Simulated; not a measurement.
# What a change does: single-point calculation on Mg2PbN2

System: Mg2PbN2 (5 atoms in the cell).
Method of run 1: Kohn-Sham DFT of a periodic cell, PBE, built-in PAW, no spin polarisation.

The structure derives from a Materials Project entry. Text and figures count atoms from 1; the logs count them from 0 in places.

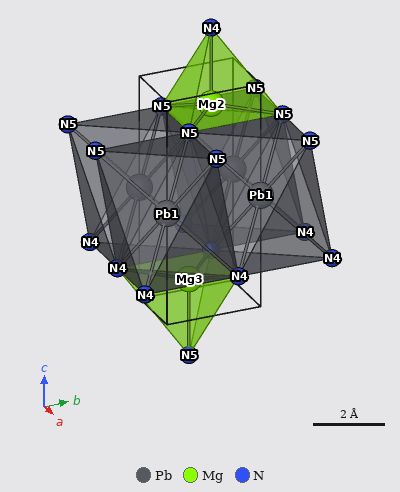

**Figure 1.** The structure as given in the input (polyhedral view of the cell of the calculation, seen slightly off an axis; polyhedra are completed across the faces of the cell; atoms are numbered from 1 in the order of the input). An atom can appear more than once, as a periodic image.

Input file, run 1:
```yaml
crystal:
  lattice:
    - [3.6268635271, 0.0, 0.0]
    - [-1.8134317635, 3.1409559505, 0.0]
    - [0.0, 0.0, 6.50023308]
  atoms:
    - { symbol: Pb, position: [0.0, 0.0, 0.5] }
    - { symbol: Mg, position: [0.3333333333, 0.6666666667, 0.861224] }
    - { symbol: Mg, position: [0.6666666667, 0.3333333333, 0.138776] }
    - { symbol: "N", position: [0.3333333333, 0.6666666667, 0.202545] }
    - { symbol: "N", position: [0.6666666667, 0.3333333333, 0.797455] }
hamiltonian:
  xc: pbe
  pseudopotentials: { kind: paw }
kpoints:
  mp_grid: { grid: [7, 7, 4] }
scf:
  occupations: { method: fermi_dirac, width: 0.05 }
output:
  forces: true
  stress: true
  eigenvalues: true
```

Launched with:
```bash
dft run input.yaml --threads 2 --pin off --max-ram 5632MiB --backend cpu --events-out ev --progress --plain --runs-dir out
```

Hardware: 2 threads of Arm Neoverse V2, 112 GiB of memory available, shared host.

Output, shortened to warnings, some set-up lines, iterations and results (run 1):
```
Basis set: ecut = 420 eV, 1449 PW (Γ), exchange–correlation on 50×50×90 points (8 copies of the dense FFT grid, shifted against one another)
Symmetry: 12 space group operations
k-points: 28 of 196
Initial density: superposition of atomic densities (neutral atoms: chi_scale 0, normalization atom), corrected by the library's trained network
[...]
SCF iter   1: F=—  HF=-16522.734699 eV  |F-HF|=—  |Δ(HF+E_count)|=         —  Δρ=2.92e-3  dr2=4.62e-3  ethr=1.77e-3  ⟨swp⟩=6.3  Hψ=3406  notcnv=0
SCF iter   2: F=—  HF=-16522.732577 eV  |F-HF|=—  |Δ(HF+E_count)|=   2.12e-3  Δρ=1.59e-3  dr2=1.17e-3  ethr=1.05e-5  ⟨swp⟩=2.2  Hψ=1465  notcnv=0  defer=1
SCF iter   3: F=—  HF=-16522.732487 eV  |F-HF|=—  |Δ(HF+E_count)|=   8.96e-5  Δρ=2.83e-4  dr2=5.45e-5  ethr=2.66e-6  ⟨swp⟩=2.0  Hψ=997  notcnv=0  defer=1
SCF iter   4: F=—  HF=-16522.732491 eV  |F-HF|=—  |Δ(HF+E_count)|=   3.88e-6  Δρ=1.05e-4  dr2=7.28e-6  ethr=1.24e-7  ⟨swp⟩=2.0  Hψ=1318  notcnv=0  defer=1
SCF iter   5: F=—  HF=-16522.732494 eV  |F-HF|=—  |Δ(HF+E_count)|=   2.93e-6  Δρ=2.05e-5  dr2=3.38e-7  ethr=1.66e-8  ⟨swp⟩=2.1  Hψ=1216  notcnv=0  defer=1
SCF iter   6: F=-16522.732494 eV  HF=-16522.732494 eV  |F-HF|=2.98e-9  |Δ(HF+E_count)|=   1.80e-7  Δρ=6.66e-6  dr2=2.21e-8  ethr=2.27e-10  ⟨swp⟩=7.3  Hψ=3297  notcnv=0
SCF 1 converged in 6 iterations: F = -16522.732494 eV  dr2 = 2.21e-8
SCF converged after 6 iterations
Free energy (F): -16522.732494 eV
Harris-Foulkes:  -16522.732494 eV  (|F-HF|=2.98e-9)
Internal energy: -16522.731162 eV  (E = F + TS)
E sigma→0 (E₀):  -16522.731828 eV
Entropy (-TS):   -0.001333 eV (-0.267 meV/atom)
Fermi energy:    9.647199 eV
--- Per-component energies (eV) ---
  E_band       = -644.395718
  E_kinetic    = 697.943749
  E_local      = -4291.541088  (includes V_loc(G=0)·N_el)
  E_nonlocal   = 631.422712
  E_hartree    = 1550.542800
  E_xc         = -401.096299
  E_vxc        = -362.680519  (∫ρ·V_xc dr)
  E_paw        = -11240.004707  (= ΣΔE_a)
  E_vpaw       = -420.629889  (= ΣTr[D̂ρ^β])
  E_aug_tail   = 0.000216  (compensation charges beyond the density's cutoff)
  E_ewald      = -3469.998544
  E_smearing   = -0.001333  (= −TS)
  E_closure    = -0.000000  (closes the sum)
  Σ components = -16522.732494   (vs F -16522.732494, Δ=0.00e0)
--- Forces (eV/Å), atoms counted from 1 ---
  atom   1  Pb     0.00000000    -0.00000000     0.00000000
  atom   2  Mg    -0.00000000    -0.00000000    -0.00317012
  atom   3  Mg    -0.00000000     0.00000000     0.00317012
  atom   4  N      0.00000000    -0.00000000     0.03947000
  atom   5  N      0.00000000     0.00000000    -0.03947000
  max |Σ_I F_I| component: 5.55e-17 eV/Å
--- Stress (GPa, compression-positive) ---
        0.377663      -0.000000      -0.000000
       -0.000000       0.377663       0.000000
       -0.000000       0.000000       1.484297
  P = ⅓ Tr σ = 0.7465 GPa (7.465 kbar)
```

The input of run 2 differs as follows (lines with − go, lines with + come):
```diff
-    - [0.0, 0.0, 6.50023308]
+    - [0.0, 0.0, 6.30325632]
```

Predict how the results change.

With the same functional and potentials, run 2 lies 12.0 meV per atom higher. The pressure goes from 0.75 to 4.00 GPa. The largest force goes from 0.039 to 0.179 eV/Å. The volume per atom goes from 14.81 to 14.36 Å³. The number of SCF iterations is the same. The plane waves at Γ go from 1449 to 1377.

Output, shortened to warnings, some set-up lines, iterations and results (run 2):
```
Basis set: ecut = 420 eV, 1377 PW (Γ), exchange–correlation on 50×50×90 points (8 copies of the dense FFT grid, shifted against one another)
Symmetry: 12 space group operations
k-points: 28 of 196
Initial density: superposition of atomic densities (neutral atoms: chi_scale 0, normalization atom), corrected by the library's trained network
[...]
SCF iter   1: F=—  HF=-16522.675349 eV  |F-HF|=—  |Δ(HF+E_count)|=         —  Δρ=2.90e-3  dr2=7.13e-3  ethr=1.77e-3  ⟨swp⟩=6.5  Hψ=3417  notcnv=0
SCF iter   2: F=—  HF=-16522.672930 eV  |F-HF|=—  |Δ(HF+E_count)|=   2.42e-3  Δρ=1.63e-3  dr2=1.73e-3  ethr=1.62e-5  ⟨swp⟩=2.1  Hψ=1407  notcnv=0  defer=2
SCF iter   3: F=—  HF=-16522.672691 eV  |F-HF|=—  |Δ(HF+E_count)|=   2.39e-4  Δρ=2.84e-4  dr2=6.57e-5  ethr=3.94e-6  ⟨swp⟩=2.0  Hψ=911  notcnv=0  defer=2
SCF iter   4: F=—  HF=-16522.672714 eV  |F-HF|=—  |Δ(HF+E_count)|=   2.27e-5  Δρ=1.03e-4  dr2=7.36e-6  ethr=1.49e-7  ⟨swp⟩=2.3  Hψ=1335  notcnv=0  defer=2
SCF iter   5: F=—  HF=-16522.672717 eV  |F-HF|=—  |Δ(HF+E_count)|=   3.00e-6  Δρ=1.90e-5  dr2=2.94e-7  ethr=1.67e-8  ⟨swp⟩=2.0  Hψ=1095  notcnv=0  defer=2
SCF iter   6: F=-16522.672717 eV  HF=-16522.672717 eV  |F-HF|=1.60e-9  |Δ(HF+E_count)|=   1.85e-7  Δρ=6.08e-6  dr2=2.17e-8  ethr=2.27e-10  ⟨swp⟩=7.7  Hψ=3317  notcnv=0
SCF 1 converged in 6 iterations: F = -16522.672717 eV  dr2 = 2.17e-8
SCF converged after 6 iterations
Free energy (F): -16522.672717 eV
Harris-Foulkes:  -16522.672717 eV  (|F-HF|=1.60e-9)
Internal energy: -16522.671834 eV  (E = F + TS)
E sigma→0 (E₀):  -16522.672276 eV
Entropy (-TS):   -0.000883 eV (-0.177 meV/atom)
Fermi energy:    10.164558 eV
--- Per-component energies (eV) ---
  E_band       = -627.077793
  E_kinetic    = 700.347210
  E_local      = -4241.375951  (includes V_loc(G=0)·N_el)
  E_nonlocal   = 631.547547
  E_hartree    = 1533.269584
  E_xc         = -402.046968
  E_vxc        = -363.957067  (∫ρ·V_xc dr)
  E_paw        = -11239.851583  (= ΣΔE_a)
  E_vpaw       = -420.181408  (= ΣTr[D̂ρ^β])
  E_aug_tail   = 0.000251  (compensation charges beyond the density's cutoff)
  E_ewald      = -3504.561924
  E_smearing   = -0.000883  (= −TS)
  E_closure    = -0.000000  (closes the sum)
  Σ components = -16522.672717   (vs F -16522.672717, Δ=0.00e0)
--- Forces (eV/Å), atoms counted from 1 ---
  atom   1  Pb    -0.00000000     0.00000000     0.00000000
  atom   2  Mg    -0.00000000    -0.00000000    -0.05239956
  atom   3  Mg     0.00000000     0.00000000     0.05239956
  atom   4  N     -0.00000000    -0.00000000     0.17886470
  atom   5  N      0.00000000     0.00000000    -0.17886470
  max |Σ_I F_I| component: 6.48e-17 eV/Å
--- Stress (GPa, compression-positive) ---
        2.374961      -0.000000       0.000000
       -0.000000       2.374961       0.000000
        0.000000       0.000000       7.260858
  P = ⅓ Tr σ = 4.0036 GPa (40.036 kbar)
```

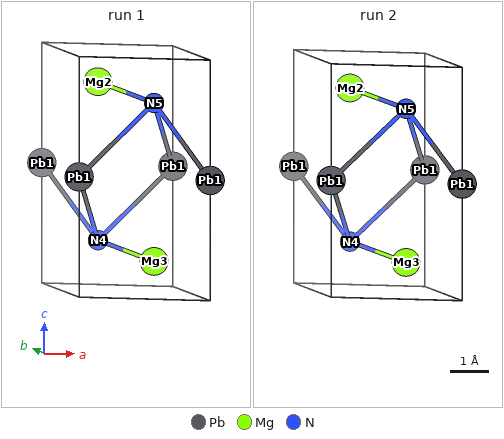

**Figure 2.** The two input geometries at one scale (ball-and-stick view of the cell of the calculation, seen slightly off an axis). The atoms keep their places relative to the cell (all moves are under 0.005 Å). The drawn cell changes as follows: a = b stay at 3.627 Å, c 6.500 → 6.303 Å (−3.0 %); the volume changes by −3.0 %. Among the contacts that change: Mg2–N4 2.219 → 2.151 Å, Pb1–N4 2.850 → 2.811 Å.

The two runs side by side:

| quantity | run 1 | run 2 |
| --- | --- | --- |
| outcome | converged | converged |
| free energy per atom (eV) | −3304.5465 | −3304.5345 |
| gap on the mesh (eV) | 0.17 | 0.19 |
| pressure (GPa) | 0.75 | 4.00 |
| volume per atom (Å³) | 14.81 | 14.36 |
| largest force (eV/Å) | 0.039 | 0.179 |
| SCF iterations | 6 | 6 |
| irreducible k-points | 28 | 28 |
| plane waves at Γ | 1449 | 1377 |
| wall time (shared host) | 1.5 s | 1.4 s |

For both runs: Spin–orbit coupling is left out, which matters for Pb.
